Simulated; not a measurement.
# ZrSe3: a Zr vacancy, part 2 of 3

What does a Zr vacancy do to the electrons of ZrSe3 (P2_1/m host)? The defect is relaxed in a supercell and its densities are compared with the perfect crystal's.

DFT PBE, scalar-relativistic, plane waves, PAW. The steps go on from the part before.

### Step 4. The neutral defect

input.yaml reads:

```yaml
crystal:
  lattice:
    - [-4.181479, 3.7488, -9.363635]
    - [-6.640321, 3.7488, 9.363635]
    - [10.8218, 7.4976, 0.0]
  atoms:
    - { symbol: Zr, position: [0.1570691847, 0.8201443121, 0.1352734051] }
    - { symbol: Zr, position: [0.9102625789, 0.5696085412, 0.3837591232] }
    - { symbol: Zr, position: [0.4075544962, 0.0702025793, 0.3849336127] }
    - { symbol: Zr, position: [0.1629335903, 0.8185183045, 0.6385196503] }
    - { symbol: Zr, position: [0.6581739159, 0.3216729518, 0.6347927628] }
    - { symbol: Zr, position: [0.4178073883, 0.070196782, 0.8896131658] }
    - { symbol: Zr, position: [0.9087769132, 0.56725277, 0.8864599499] }
    - { symbol: Zr, position: [0.8373762515, 0.1788493033, 0.3634286591] }
    - { symbol: Zr, position: [0.3403555388, 0.6781920504, 0.36363348] }
    - { symbol: Zr, position: [0.088925631, 0.4290244414, 0.613835285] }
    - { symbol: Zr, position: [0.5908358236, 0.9287144576, 0.6151456681] }
    - { symbol: Zr, position: [0.3402267285, 0.6780162258, 0.864960091] }
    - { symbol: Zr, position: [0.8427105861, 0.1798691794, 0.8655089897] }
    - { symbol: Zr, position: [0.5901679745, 0.9297291528, 0.1164707816] }
    - { symbol: Zr, position: [0.0880331139, 0.4270721693, 0.1123788843] }
    - { symbol: Se, position: [0.5877235291, 0.1443757525, 0.2569872619] }
    - { symbol: Se, position: [0.0931186713, 0.6497160562, 0.2541431513] }
    - { symbol: Se, position: [0.8413732127, 0.4010904665, 0.5025756008] }
    - { symbol: Se, position: [0.3431183628, 0.8981824625, 0.5045035585] }
    - { symbol: Se, position: [0.0931792982, 0.6501606947, 0.7550687899] }
    - { symbol: Se, position: [0.5946038826, 0.149650232, 0.7532174582] }
    - { symbol: Se, position: [0.343967192, 0.9002291478, 0.0039034295] }
    - { symbol: Se, position: [0.8419873846, 0.3977190325, 0.0047212993] }
    - { symbol: Se, position: [0.9140196385, 0.3500993516, 0.2469033253], spin: 0.2 }
    - { symbol: Se, position: [0.4024533759, 0.8482262812, 0.2457445622] }
    - { symbol: Se, position: [0.1583014982, 0.5999118658, 0.4959246653] }
    - { symbol: Se, position: [0.654104636, 0.1010302684, 0.4975015142] }
    - { symbol: Se, position: [0.4091671222, 0.8477215677, 0.7455809952] }
    - { symbol: Se, position: [0.9042280889, 0.3489599476, 0.743947363] }
    - { symbol: Se, position: [0.664341691, 0.0954119591, 0.9937728973], spin: 0.2 }
    - { symbol: Se, position: [0.1562602694, 0.6004538491, 0.9962424593] }
    - { symbol: Se, position: [0.862671127, 0.0390570619, 0.1737437025] }
    - { symbol: Se, position: [0.3642025551, 0.5385799021, 0.1715641746] }
    - { symbol: Se, position: [0.109079033, 0.286123234, 0.4210520116] }
    - { symbol: Se, position: [0.613794936, 0.7947448744, 0.4204778509] }
    - { symbol: Se, position: [0.3637094597, 0.5368872712, 0.6728891566] }
    - { symbol: Se, position: [0.8653201423, 0.03565639, 0.6713890318] }
    - { symbol: Se, position: [0.6151183238, 0.7893908338, 0.9269512121] }
    - { symbol: Se, position: [0.1145725666, 0.2904719624, 0.919872186] }
    - { symbol: Se, position: [0.6441169791, 0.4382295013, 0.2890530292], spin: 0.2 }
    - { symbol: Se, position: [0.1319319002, 0.9667429043, 0.3233101863] }
    - { symbol: Se, position: [0.8851483164, 0.7124373582, 0.574992818] }
    - { symbol: Se, position: [0.3831723416, 0.2187115462, 0.5736446166] }
    - { symbol: Se, position: [0.1421406001, 0.9683492267, 0.8312613104] }
    - { symbol: Se, position: [0.634523853, 0.4596077528, 0.8289598002] }
    - { symbol: Se, position: [0.4434902677, 0.2280557406, 0.090619839], spin: 0.2 }
    - { symbol: Se, position: [0.8824026353, 0.7061335517, 0.0776226991] }
    - { symbol: Se, position: [0.7516323516, 0.922921854, 0.2875150206] }
    - { symbol: Se, position: [0.2562752359, 0.4211168401, 0.2802024668] }
    - { symbol: Se, position: [0.0040610775, 0.1739575066, 0.534932882] }
    - { symbol: Se, position: [0.5113661317, 0.6717434777, 0.5300921852] }
    - { symbol: Se, position: [0.2540421199, 0.4216165369, 0.7840481174] }
    - { symbol: Se, position: [0.7593252815, 0.925378502, 0.7855319293] }
    - { symbol: Se, position: [0.5039896763, 0.6714236024, 0.0347780399] }
    - { symbol: Se, position: [0.012210136, 0.1725084127, 0.032830546] }
    - { symbol: Se, position: [0.7400569434, 0.6218262808, 0.2539258921], spin: 0.2 }
    - { symbol: Se, position: [0.2435314787, 0.0771790575, 0.2134221017] }
    - { symbol: Se, position: [0.9991356323, 0.8312638548, 0.4735125979] }
    - { symbol: Se, position: [0.4951805867, 0.3280832473, 0.463141887] }
    - { symbol: Se, position: [0.2452868466, 0.074555932, 0.7178105402] }
    - { symbol: Se, position: [0.7382939004, 0.5764002187, 0.7199878925] }
    - { symbol: Se, position: [0.4521031573, 0.314627149, 0.9549020225], spin: 0.2 }
    - { symbol: Se, position: [0.9864545145, 0.8238205406, 0.9689190344] }
magnetization:
  spin_polarized: true
basis:
  ecutwfc: 420
  fft_grid_basis: typed
kpoints:
  mp_grid: { grid: [1, 1, 1] }
hamiltonian:
  xc: pbe
  pseudopotentials: { kind: paw }
scf:
  occupations: { method: gaussian, width: 0.05 }
output:
  forces: true
  stress: false
  eigenvalues: true
  bader: true
  write_density: true
  volumetric_format: npy
  populations: true
```

The run is started by

```bash
> dft run input.yaml --threads 8 --pin off --max-ram 16384MiB --backend cpu --events-out ev --progress --plain --runs-dir out
```

Log:

```text
Warning: RAYON_NUM_THREADS=8 ignored (pool sized by the plan → 8); use --threads N
Engine: dft, aarch64-unknown-linux-gnu
Pseudopotentials: kind: paw
Pseudopotential: Zr, paw, valence charge 12, recommended cutoff 420 eV (normal), Zr.paw
Pseudopotential: Se, paw, valence charge 16, recommended cutoff 420 eV (normal), Se.paw
Functional definition: PBE
  parameter kappa = 0.804
  parameter beta = 0.06672455060314922
  exchange = pbe_x(kappa = kappa, mu = beta*pi^2/3)
  correlation = pbe_c(beta = beta)
Crystal: 63 atoms, lattice volume = 1519.484 Å³
Basis set: ecut = 420 eV, 29655 PW (Γ), exchange–correlation on 150×162×180 points (8 copies of the dense FFT grid, shifted against one another)
Bands: 570, of which v1, the nominal top of the filled ones, is band 474 counted from 1 (473 counted from 0)
Symmetry: 1 space group operations
Space group: P1 (ITA 1), of the structure as read, at distance tolerance 1.1e-4 Å
Magnetic group: BNS 1.1 (UNI 1), of the structure as read, at distance tolerance 1.1e-4 Å
k-points: 1
Non-local potential: Zr, projectors of the file, l = 0: 3, l = 1: 2, l = 2: 2, l = 3: 2
Non-local potential: Se, projectors of the file, l = 0: 2, l = 1: 2, l = 2: 3, l = 3: 1
PAW form: soft (Blöchl's): semilocal exchange-correlation on the pseudo side does not see the compensation charge
PAW one-centre angular grid: Zr, 590 points (default); XC on 64 Gauss nodes
PAW one-centre angular grid: Se, 590 points (default); XC on 64 Gauss nodes
Initial density: superposition of atomic densities (chi_scale 0.1, normalization cell, long waves kept (reshape's long-wave potential 0.51 eV rms))
Starting moments: Σ|m| = 1.2 μB on 6 of 63 sites
Initial wavefunctions: pseudopotential atomic-orbital guess
Functional: x = pbe(κ = 0.804, μ = 0.2195149727645171), c = pbe(β = 0.06672455060314922)
SCF iter   1: F=—  HF=-325406.150819 eV  |F-HF|=—  |Δ(HF+E_count)|=         —  Δρ=4.23e-2 (↑4.23e-2 ↓4.18e-2)  dr2=6.45e2  dr2_m=2.51e-2  M=0.164 μB ∫|m|=0.284 μB  β_m=0.30  ethr=3.10e-3  ⟨swp⟩=5.0  Hψ=3883  notcnv=0  defer=98
Mixer restart at iter 1: flushing history
preconditioner: auto → Resta (q_TF=auto, 2.522 Å⁻¹)  ε∞=6.1  [insulator: Δε(μ)=0.079 eV  Ē_g=7.877 eV  σ=0.050 eV  W_gap=0.73  n_scr=410 (ndim 8)  ℏωp=17.8 eV  f_vac=0.033  D(μ)=18.05/eV (n_scr^D=78)  ε∞_Penn≈6.1]
spin=Collinear: Resta preconditioning applied to the charge; magnetization (m = ρ↑ − ρ↓) channel mixes plain (no charge-response kernel on spin).
SCF iter   2: F=—  HF=-325344.316757 eV  |F-HF|=—  |Δ(HF+E_count)|=    6.18e1  Δρ=1.64e-2 (↑1.64e-2 ↓1.62e-2)  dr2=5.86e1  dr2_m=2.24e-2  M=1.289 μB ∫|m|=1.355 μB  β_m=0.35  ethr=3.10e-3  ⟨swp⟩=3.0  Hψ=1720  notcnv=0  defer=176
[... 1 line left out ...]
spin=Collinear: Kerker preconditioning applied to the charge; magnetization (m = ρ↑ − ρ↓) channel mixes plain (no charge-response kernel on spin).
[... 5 lines left out ...]
spin=Collinear: Resta preconditioning applied to the charge; magnetization (m = ρ↑ − ρ↓) channel mixes plain (no charge-response kernel on spin).
[... 8 lines left out ...]
SCF iter  15: F=—  HF=-325334.751060 eV  |F-HF|=—  |Δ(HF+E_count)|=   3.16e-7  Δρ=1.60e-6 (↑1.53e-6 ↓1.60e-6)  dr2=3.43e-7  dr2_m=2.53e-10  M=-0.000 μB ∫|m|=0.000 μB  β_m=0.89  ethr=2.40e-10  ⟨swp⟩=2.0  Hψ=2042  notcnv=0  defer=172
SCF iter  16: F=—  HF=-325334.751060 eV  |F-HF|=—  |Δ(HF+E_count)|=   1.64e-7  Δρ=7.85e-7 (↑7.68e-7 ↓7.85e-7)  dr2=1.30e-7  dr2_m=5.85e-11  M=-0.000 μB ∫|m|=0.000 μB  β_m=0.94  ethr=3.62e-11  ⟨swp⟩=2.0  Hψ=2028  notcnv=0  defer=172
SCF iter  17: F=-325334.751060 eV  HF=-325334.751060 eV  |F-HF|=5.83e-8  |Δ(HF+E_count)|=   4.94e-8  Δρ=6.55e-7 (↑6.55e-7 ↓6.49e-7)  dr2=7.28e-8  dr2_m=2.52e-12  M=-0.000 μB ∫|m|=0.000 μB  ethr=1.05e-11  ⟨swp⟩=10.0  Hψ=5688  notcnv=0
SCF 1 converged in 17 iterations: F = -325334.751060 eV  dr2 = 7.28e-8
iteration 17: the least curvature of the free energy that was read at this close is 0.265 (0.378 in the run's own bands): not negative
[... 112 lines left out ...]
    16     Se     16.3172     0.0000
    17     Se     16.3202     0.0000
    18     Se     16.3217     0.0000
    19     Se     16.3249     0.0000
    20     Se     16.3189     0.0000
    21     Se     16.3145     0.0000
    22     Se     16.3167     0.0000
    23     Se     16.2510    -0.0000
    24     Se     16.2981     0.0000
    25     Se     16.3055     0.0000
    26     Se     16.3004     0.0000
    27     Se     16.3040     0.0000
    28     Se     16.3069     0.0000
    29     Se     16.2566    -0.0000
    30     Se     16.3047     0.0000
    31     Se     16.0792    -0.0000
    32     Se     16.0834     0.0000
    33     Se     16.0539    -0.0000
    34     Se     16.0506     0.0000
    35     Se     16.0860    -0.0000
    36     Se     16.0995     0.0000
    37     Se     16.0606    -0.0000
    38     Se     16.0743     0.0000
    39     Se     15.9592    -0.0000
    40     Se     16.0878     0.0000
    41     Se     16.0707    -0.0000
    42     Se     16.0951     0.0000
    43     Se     16.0676    -0.0000
    44     Se     16.0506     0.0000
    45     Se     15.9202    -0.0000
    46     Se     16.0416     0.0000
    47     Se     16.0987     0.0000
    48     Se     16.0725    -0.0000
    49     Se     16.0880     0.0000
    50     Se     16.1078     0.0000
    51     Se     16.0881     0.0000
    52     Se     16.0717    -0.0000
    53     Se     16.0889     0.0000
    54     Se     16.0877    -0.0000
    55     Se     16.0450     0.0000
    56     Se     16.0694     0.0000
    57     Se     16.0563     0.0000
    58     Se     16.0669     0.0000
    59     Se     16.0554     0.0000
    60     Se     16.0949     0.0000
    61     Se     16.0452     0.0000
    62     Se     16.0972     0.0000
  spilling = 0.002799 (of n_electrons = 948.000000)
--- Bader charges: 63 sites ---
  site symbol  charge [e]  shift [e]    m [muB]
     0     Zr      1.8360     0.0007     0.0000
     1     Zr      1.8333     0.0007     0.0000
     2     Zr      1.8362     0.0007     0.0000
     3     Zr      1.8351     0.0007     0.0000
     4     Zr      1.8380     0.0007     0.0000
     5     Zr      1.8279     0.0007     0.0000
     6     Zr      1.8358     0.0007     0.0000
     7     Zr      1.8291     0.0007     0.0000
     8     Zr      1.8365     0.0007     0.0000
     9     Zr      1.8354     0.0007     0.0000
    10     Zr      1.8376     0.0007     0.0000
    11     Zr      1.8349     0.0007     0.0000
    12     Zr      1.8371     0.0007     0.0000
    13     Zr      1.8307     0.0007     0.0000
    14     Zr      1.8362     0.0007     0.0000
    15     Se     -0.8271     0.0003     0.0000
    16     Se     -0.9413     0.0002     0.0000
    17     Se     -0.9412     0.0002     0.0000
    18     Se     -0.9392     0.0002     0.0000
    19     Se     -0.9492     0.0002     0.0000
    20     Se     -0.9381     0.0002     0.0000
    21     Se     -0.9384     0.0002     0.0000
    22     Se     -0.8319     0.0002     0.0000
    23     Se     -0.7068     0.0001     0.0000
    24     Se     -0.9223     0.0002     0.0000
    25     Se     -0.9269     0.0002     0.0000
    26     Se     -0.9200     0.0002     0.0000
    27     Se     -0.9304     0.0002     0.0000
    28     Se     -0.9337     0.0002     0.0000
    29     Se     -0.7209     0.0002     0.0000
    30     Se     -0.9337     0.0002     0.0000
    31     Se     -0.4646     0.0003     0.0000
    32     Se     -0.4495     0.0002     0.0000
    33     Se     -0.4327     0.0003     0.0000
    34     Se     -0.4325     0.0003     0.0000
    35     Se     -0.4604     0.0003     0.0000
    36     Se     -0.4569     0.0002     0.0000
    37     Se     -0.4364     0.0003     0.0000
    38     Se     -0.4594     0.0003     0.0000
    39     Se     -0.1792     0.0001     0.0000
    40     Se     -0.4574     0.0003     0.0000
    41     Se     -0.4317     0.0002     0.0000
    42     Se     -0.4629     0.0003     0.0000
    43     Se     -0.4267     0.0002     0.0000
    44     Se     -0.4182     0.0002     0.0000
    45     Se     -0.1443     0.0001     0.0000
    46     Se     -0.4104     0.0002     0.0000
    47     Se     -0.4697     0.0002     0.0000
    48     Se     -0.4358     0.0002     0.0000
    49     Se     -0.4522     0.0002     0.0000
    50     Se     -0.4691     0.0002     0.0000
    51     Se     -0.4506     0.0002     0.0000
    52     Se     -0.4402     0.0002     0.0000
    53     Se     -0.4487     0.0002     0.0000
    54     Se     -0.4473     0.0002     0.0000
    55     Se     -0.2414     0.0001     0.0000
    56     Se     -0.4271     0.0002     0.0000
    57     Se     -0.4103     0.0002     0.0000
    58     Se     -0.4247     0.0002     0.0000
    59     Se     -0.4055     0.0002     0.0000
    60     Se     -0.4598     0.0002     0.0000
    61     Se     -0.2471     0.0001     0.0000
    62     Se     -0.4658     0.0003     0.0000
  estimated error of the sums over rays = 6.4e-4 e
```

Run time: 5.8 min. Hardware: 8 threads of Arm Neoverse V1, shared host; peak memory 4.3 GiB.

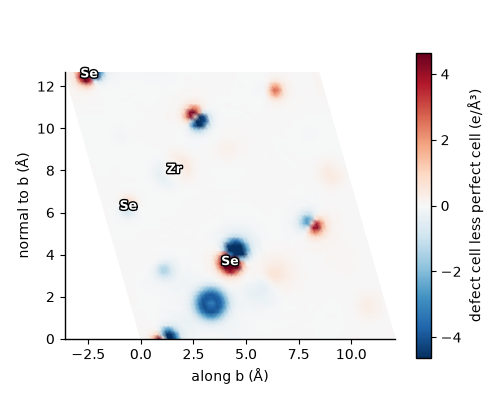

Density of the defect cell less that of the perfect one in a lattice plane of the grid's cell (edges 12.08 and 13.17 Å, at 0.654 of the third edge), which holds Zr and Se; moved atoms show as pairs of gain and loss.

### Step 5. Energy-resolved densities of the defect cell

input.yaml: that of step 4 with these lines changed.

```diff
@@ -29,3 +29,3 @@
     - { symbol: Se, position: [0.8419873846, 0.3977190325, 0.0047212993] }
-    - { symbol: Se, position: [0.9140196385, 0.3500993516, 0.2469033253], spin: 0.2 }
+    - { symbol: Se, position: [0.9140196385, 0.3500993516, 0.2469033253] }
     - { symbol: Se, position: [0.4024533759, 0.8482262812, 0.2457445622] }
@@ -35,3 +35,3 @@
     - { symbol: Se, position: [0.9042280889, 0.3489599476, 0.743947363] }
-    - { symbol: Se, position: [0.664341691, 0.0954119591, 0.9937728973], spin: 0.2 }
+    - { symbol: Se, position: [0.664341691, 0.0954119591, 0.9937728973] }
     - { symbol: Se, position: [0.1562602694, 0.6004538491, 0.9962424593] }
@@ -45,3 +45,3 @@
     - { symbol: Se, position: [0.1145725666, 0.2904719624, 0.919872186] }
-    - { symbol: Se, position: [0.6441169791, 0.4382295013, 0.2890530292], spin: 0.2 }
+    - { symbol: Se, position: [0.6441169791, 0.4382295013, 0.2890530292] }
     - { symbol: Se, position: [0.1319319002, 0.9667429043, 0.3233101863] }
@@ -51,3 +51,3 @@
     - { symbol: Se, position: [0.634523853, 0.4596077528, 0.8289598002] }
-    - { symbol: Se, position: [0.4434902677, 0.2280557406, 0.090619839], spin: 0.2 }
+    - { symbol: Se, position: [0.4434902677, 0.2280557406, 0.090619839] }
     - { symbol: Se, position: [0.8824026353, 0.7061335517, 0.0776226991] }
@@ -61,3 +61,3 @@
     - { symbol: Se, position: [0.012210136, 0.1725084127, 0.032830546] }
-    - { symbol: Se, position: [0.7400569434, 0.6218262808, 0.2539258921], spin: 0.2 }
+    - { symbol: Se, position: [0.7400569434, 0.6218262808, 0.2539258921] }
     - { symbol: Se, position: [0.2435314787, 0.0771790575, 0.2134221017] }
@@ -67,3 +67,3 @@
     - { symbol: Se, position: [0.7382939004, 0.5764002187, 0.7199878925] }
-    - { symbol: Se, position: [0.4521031573, 0.314627149, 0.9549020225], spin: 0.2 }
+    - { symbol: Se, position: [0.4521031573, 0.314627149, 0.9549020225] }
     - { symbol: Se, position: [0.9864545145, 0.8238205406, 0.9689190344] }
@@ -81,2 +81,3 @@
   occupations: { method: gaussian, width: 0.05 }
+  n_extra_bands: 23
 output:
@@ -85,5 +86,22 @@
   eigenvalues: true
-  bader: true
-  write_density: true
+  bader: false
+  write_density: false
   volumetric_format: npy
   populations: true
+  band_densities:
+    - { e_range: [-0.73, -0.12] }
+    - { e_range: [0.12, 0.73] }
+    - { e_range: [0.1, 0.34] }
+    - { e_range: [0.63, 0.88] }
+    - { e_range: [1.07, 1.46] }
+  dos:
+    e_range: [-30, 8]
+    de: 0.02
+    method: { smearing: { sigma: 0.03, scheme: gaussian } }
+    projected: { site_lists: { Se: [Se], Zr: [Zr] } }
+checkpoint:
+  read: start.run
+  write: ck
+  compress: false
+  write_wavefunctions: false
+  write_every: 100000
```

The run is started by

```bash
> dft run input.yaml --threads 8 --pin off --max-ram 16384MiB --backend cpu --events-out ev --progress --plain --runs-dir out
```

Log, cut to the lines that bear on the results:

```text
Warning: checkpoint.read: spin seed differs: saved 8b7d3277ed4b…, current 4c33a39904eb…; the loaded state replaces the seed-built initial guess (but the starting_ns of a DFT+U solve that opens without the state's occupation matrices), so the run may converge into the producing seed's [...]
Warning: RAYON_NUM_THREADS=8 ignored (pool sized by the plan → 8); use --threads N
scf.n_extra_bands = 23 over 474 filled bands (N_el = 948.0): the run solves 497 bands
[...]
[... 2 set-up lines as earlier in the session ...]
[...]
    60     Se     16.0949     0.0000
    61     Se     16.0453     0.0000
    62     Se     16.0972     0.0000
  spilling = 0.002799 (of n_electrons = 948.000000)
--- Band densities, each state counted as filled ---
  window                                       electrons  max residual (eV)  cut levels
  e_range: [-0.73, -0.12]            7.000000 + 7.000000             3.9e-6           0
  e_range: [0.12, 0.73]              6.000000 + 6.000000             3.1e-6           0
  e_range: [0.1, 0.34]               4.000000 + 4.000000             3.1e-6           0
  e_range: [0.63, 0.88]              3.000000 + 3.000000             1.8e-6           0
  e_range: [1.07, 1.46]              3.000000 + 3.000000             6.9e-7           0
```

Run time: 3.9 min. Hardware: 8 threads of Arm Neoverse V1, shared host; peak memory 6.6 GiB.

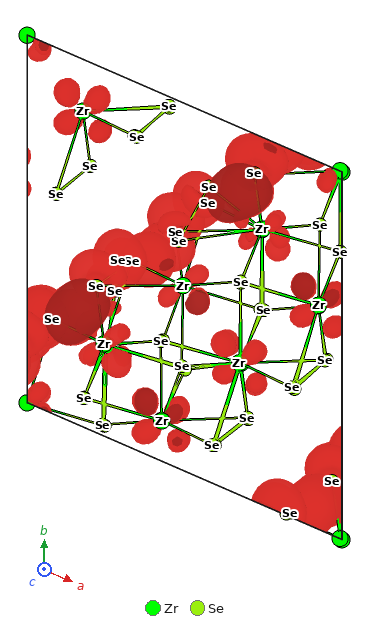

Density of the Kohn–Sham states between +0.63 and +0.88 eV from the Fermi level, scaled to one electron: red surface at 0.003 1/Å³, in the supercell (defect at the centre) seen along the c axis.

**Describe this state.**

The state is spread through the supercell, as for a shallow or band-like state: under 10 % lies on the atoms within 3.2 Å of the site, which are 10 % of all atoms. Its character is Se 4p (65 %) and Zr 4d (30 %). The window holds 6 spin-orbitals, empty. The perfect supercell's gap is 0.4 eV at this level.

(Continued in part 3 of 3.)
